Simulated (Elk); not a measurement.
# IrB: 7 runs along one coordinate

System: IrB (2 atoms in the cell).
Method: Kohn-Sham DFT of a periodic cell, LDA, APW+lo converged, no spin polarisation (Elk 11.2.3 (patched build)).

The 7 runs differ only in the geometry, by an even scaling of the cell at fixed fractional positions. The structure derives from a Materials Project entry.

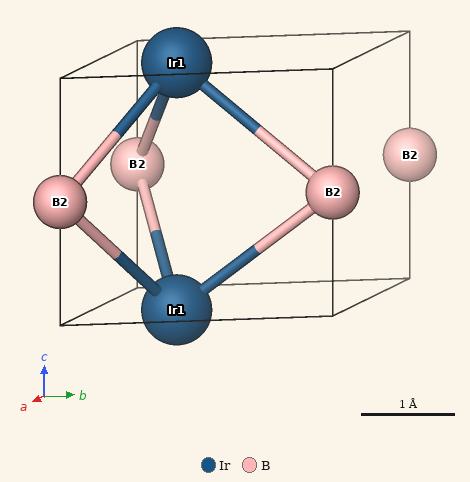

Figure 1. The structure of run 4 (ball-and-stick view of the cell of the calculation, seen slightly off an axis; atoms are numbered from 1 in the order of the input). An atom can appear more than once, as a periodic image.

**The input (elk.in) of run 4**
```
tasks
  0

xctype
  3

rgkmax
  10.0

gmaxvr
  20.0

lmaxapw
  10

lmaxo
  10

nrmtscf
  1.5

nxlo
  2

lorbcnd
  .true.

nempty
  8

epspot
  1e-06

epsengy
  1e-05

maxscl
  120

stype
  3

swidth
  0.001837466

tforce
  .true.

sppath
  './'

avec
  5.74875111120 0.00000000000 0.00000000000
  -2.87437555560 4.97856450225 0.00000000000
  0.00000000000 0.00000000000 5.10787738835

atoms
  2
  'Ir.in'
  1
  0.6666666667 0.3333333333 0.0000000000   0.000 0.000 0.000
  'B.in'
  1
  0.0000000000 0.0000000000 0.5000000000   0.000 0.000 0.000

ngridk
  10 10 10
```

**Species file Ir.in of run 4**
```
 'Ir'                                       : spsymb
 'iridium'                                  : spname
  -77.0000                                  : spzn
   350390.1562                              : spmass
  0.227921E-06    2.3800    45.0507    700    : rminsp, rmt, rmaxsp, nrmt
  22                                        : nstsp
   1   0   1   2.00000  T                   : nsp, lsp, ksp, occsp, spcore
   2   0   1   2.00000  T
   2   1   1   2.00000  T
   2   1   2   4.00000  T
   3   0   1   2.00000  T
   3   1   1   2.00000  T
   3   1   2   4.00000  T
   3   2   2   4.00000  T
   3   2   3   6.00000  T
   4   0   1   2.00000  T
   4   1   1   2.00000  T
   4   1   2   4.00000  T
   4   2   2   4.00000  T
   4   2   3   6.00000  T
   4   3   3   6.00000  F
   4   3   4   8.00000  F
   5   0   1   2.00000  T
   5   1   1   2.00000  F
   5   1   2   4.00000  F
   5   2   2   4.00000  F
   5   2   3   3.00000  F
   6   0   1   2.00000  F
   1                                        : apword
    0.1500   0  F                           : apwe0, apwdm, apwve
   0                                        : nlx
   7                                        : nlorb
   0   2                                    : lorbl, lorbord
    0.1500   0  F                           : lorbe0, lorbdm, lorbve
    0.1500   1  F
   1   2                                    : lorbl, lorbord
    0.1500   0  F                           : lorbe0, lorbdm, lorbve
    0.1500   1  F
   2   2                                    : lorbl, lorbord
    0.1500   0  F                           : lorbe0, lorbdm, lorbve
    0.1500   1  F
   3   2                                    : lorbl, lorbord
    0.1500   0  F                           : lorbe0, lorbdm, lorbve
    0.1500   1  F
   3   2                                    : lorbl, lorbord
    0.1500   0  F                           : lorbe0, lorbdm, lorbve
   -2.2294   0  T
   1   2                                    : lorbl, lorbord
    0.1500   0  F                           : lorbe0, lorbdm, lorbve
   -1.8716   0  T
   2   2                                    : lorbl, lorbord
    0.1500   0  F                           : lorbe0, lorbdm, lorbve
   -0.2478   0  T
```

**Species file B.in of run 4**
```
 'B'                                        : spsymb
 'boron'                                    : spname
  -5.00000                                  : spzn
   19707.24742                              : spmass
  0.894427E-06    1.5300    45.4840    300    : rminsp, rmt, rmaxsp, nrmt
   3                                        : nstsp
   1   0   1   2.00000  T                   : nsp, lsp, ksp, occsp, spcore
   2   0   1   2.00000  F
   2   1   1   1.00000  F
   1                                        : apword
    0.1500   0  F                           : apwe0, apwdm, apwve
   0                                        : nlx
   2                                        : nlorb
   0   2                                    : lorbl, lorbord
    0.1500   0  F                           : lorbe0, lorbdm, lorbve
    0.1500   1  F
   1   2                                    : lorbl, lorbord
    0.1500   0  F                           : lorbe0, lorbdm, lorbve
    0.1500   1  F
```

Command:
```bash
OMP_NUM_THREADS=2 elk
```

Lattice vectors (Å) and fractional positions of run 4:
```
   3.042108    0.000000    0.000000
  -1.521054    2.634543    0.000000
   0.000000    0.000000    2.702972
Ir  0.666667  0.333333  0.000000
B   0.000000  0.000000  0.500000
```

Run 5 differs from it as follows:
```diff
-  5.74875111120 0.00000000000 0.00000000000
-  -2.87437555560 4.97856450225 0.00000000000
-  0.00000000000 0.00000000000 5.10787738835
+  5.78682342022 0.00000000000 0.00000000000
+  -2.89341171002 5.01153608897 0.00000000000
+  0.00000000000 0.00000000000 5.14170537684
```

**Results, with one run withheld**

```csv
run,volume per atom (Å³),"free energy per atom, from the lowest run given (meV)"
1,10.182,9.20
2,10.398,0.00
3,10.615,0.99
4,10.832,11.07
5,11.048,?
6,11.265,54.75
7,11.481,86.68
```

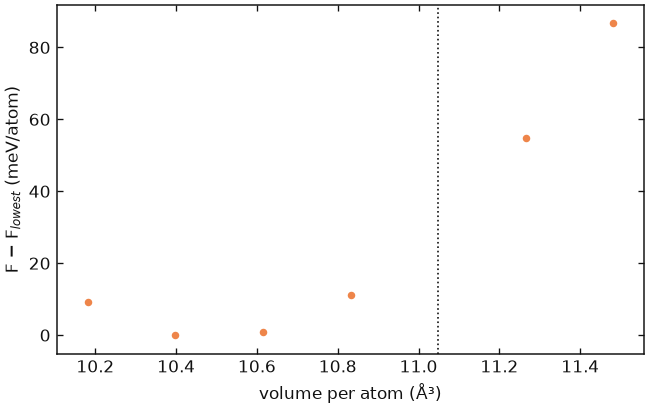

Figure 2. Free energy per atom of the runs given; the dotted line marks run 5.

Estimate the energy of run 5 from the others.

A cubic polynomial in V^(−2/3) (the Birch–Murnaghan form), fitted to the 6 runs given, misses them by at most 0.02 meV per atom. With x = V^(−2/3) − 0.20493 Å⁻², it reads F = 7.8328 − 4478.6 x + 5.8141e+05 x² + 5.508e+05 x³ (meV per atom). At run 5 it gives 29.22 meV per atom, and the run itself gives 29.28. The fit has its minimum at 10.484 Å³ per atom, where V d²F/dV² gives 348 GPa. Cell shape and fractional positions are held, so this is the stiffness under even scaling; the relaxed bulk modulus wasn't computed.

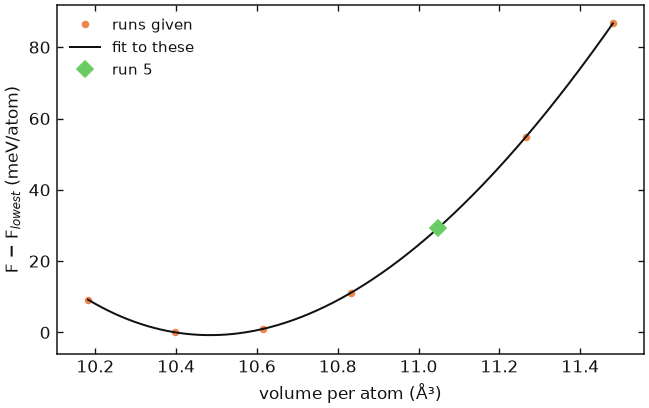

Figure 3. The fit and the withheld run.

**End of the output (run 5)**
```
[...]
 core                        :    50.00000000
 valence                     :    32.00000000
 interstitial                :    3.541987251
 muffin-tins (core leakage)
  species : 1 (Ir)
   atom 1                    :    75.16397555     (  0.2055786443E-02)
  species : 2 (B)
   atom 1                    :    3.294037195     (  0.4681630170E-03)
 total in muffin-tins        :    78.45801275
 total calculated charge     :    81.99749167
 total charge                :    82.00000000
 error                       :   0.2508332882E-02

┌──────────────────────────────┐
│ Self-consistent loop stopped │
└──────────────────────────────┘

Warning : core states of species 1 leak from the muffin-tin :   0.2055786443E-02

Warning : core states of species 2 leak from the muffin-tin :   0.4681630170E-03

Wrote STATE.OUT

Forces :
 species :    1 (Ir)
  atom :    1
   Hellmann-Feynman          :    -0.00000000    0.00000000    0.00000000
   IBS                       :     0.00000000   -0.00000000    0.00000000
   total force               :     0.00000000   -0.00000000    0.00000000
   total magnitude           :     0.00000000
 species :    2 (B)
  atom :    1
   Hellmann-Feynman          :    -0.00000000    0.00000000    0.00000000
   IBS                       :     0.00000000   -0.00000000    0.00000000
   total force               :    -0.00000000    0.00000000    0.00000000
   total magnitude           :     0.00000000
```

Warnings of the run: core states of species 1 leak from the muffin-tin; core states of species 2 leak from the muffin-tin. Spin–orbit coupling is left out, which matters for Ir.

Run times: 7 timed runs behind this (LDA equation of state; inputs of 2 atoms) took 10 to 12 min of wall time each (median 11 min), on 2 threads of Arm Neoverse N1. The hosts were shared with other jobs.
